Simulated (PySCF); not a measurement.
# PBE/cc-pVDZ run of AsF3 (arsenic trifluoride)

Aim: the energy change on altering one bond length of AsF3 (arsenic trifluoride) at PBE/cc-pVDZ, from 2 runs. 

The results are computed with PySCF 2.14.0.

3 further runs of the same task are left out: 3 set aside as unsound or not needed.

**Measured values to compare with.**

NIST CCCBDB quotes, for the gas: dipole moment 2.59 D.

The results are compared with them further down.

## (1) Starting point

The species is AsF3 (4 atoms), meant as a singlet with charge 0. As SMILES, `F[As](F)F`. The shape is that of a PBE0-D4/def2-TZVP optimisation.

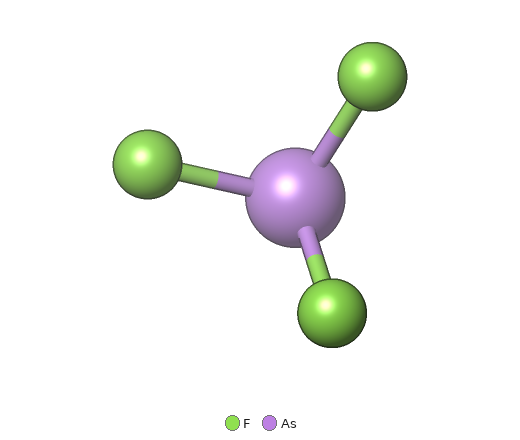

The structure, seen from a chosen angle (fluorine green, arsenic purple).

## (2) The energy at PBE/cc-pVDZ

job.py

```python
# arsenic trifluoride
from pyscf import gto, dft

molecule = gto.Mole()
molecule.atom = '''
F     -0.445870     0.395590     1.362650
As    -0.461950    -0.457240    -0.125630
F      1.203970    -0.865930    -0.112740
F     -0.296160     0.927580    -1.124280
'''
molecule.charge = 0
molecule.spin = 0
molecule.basis = 'cc-pvdz'
molecule.max_memory = 1860
molecule.verbose = 3
molecule.build()

calc0 = dft.RKS(molecule, xc='pbe')
calc0.conv_tol = 1e-10
calc0.grids.level = 5
calc0.kernel()
if not calc0.converged:
    calc0 = calc0.newton().run(calc0.mo_coeff, calc0.mo_occ)

energy = calc0.e_tot
print('E = %.10f Eh' % energy)
```

The run is started by

```sh
$ OMP_NUM_THREADS=1 python job.py
```

What it wrote:

```text
converged SCF energy = -2534.83706054679
E = -2534.8370605468 Eh
```

Run time: 11 s. Hardware: 1 thread of Intel Xeon Platinum 8488C (Sapphire Rapids), shared host; peak memory 0.36 GiB.

## (3) The distorted shape, same level

job.py

```python
from pyscf import gto, dft

mol = gto.Mole()
mol.atom = '''
F     -0.443458     0.523517     1.585896
As    -0.461950    -0.457240    -0.125630
F      1.203970    -0.865930    -0.112740
F     -0.296160     0.927580    -1.124280
'''
mol.verbose = 3
mol.basis = 'cc-pvdz'
mol.max_memory = 1860
mol.build()

mf = dft.RKS(mol)
mf.xc = 'pbe'
mf.grids.level = 5
mf.conv_tol = 1e-10
mf.kernel()
if not mf.converged:
    mf = mf.newton().run(mf.mo_coeff, mf.mo_occ)

e_tot = mf.e_tot
print(f'total energy: {e_tot:.8f} hartree')
```

The run is started by

```sh
$ OMP_NUM_THREADS=1 python job.py
```

What it wrote:

```text
converged SCF energy = -2534.82494219354
total energy: -2534.82494219 hartree
```

Wall time 9.9 s (1 thread of Intel Xeon Platinum 8488C (Sapphire Rapids), shared host); peak memory 0.36 GiB.

## (4) What came out

Level: PBE/cc-pVDZ.

| quantity | value |
| --- | --- |
| first shape: total energy | -2534.83706 Eh |
| first shape: dipole moment | 2.18 D |
| first shape: HOMO energy | -8.00 eV |
| first shape: LUMO energy | -1.39 eV |
| first shape: HOMO–LUMO gap | 6.60 eV |
| distorted shape: total energy | -2534.82494 Eh |
| distorted shape: dipole moment | 2.90 D |
| distorted shape: HOMO energy | -7.96 eV |
| distorted shape: LUMO energy | -2.52 eV |
| distorted shape: HOMO–LUMO gap | 5.44 eV |
| energy change with the F1–As2 bond stretched from 1.715 to 1.973 Å | 0.330 eV |

What this shows: With the F1–As2 bond stretched from 1.715 to 1.973 Å the energy rises by 0.33 eV (7.6 kcal/mol). The first shape isn't relaxed at this level, so the change isn't measured from a minimum. The measured dipole moment is 2.59 D (NIST CCCBDB); the computed value is 0.41 D (16 %) too low.
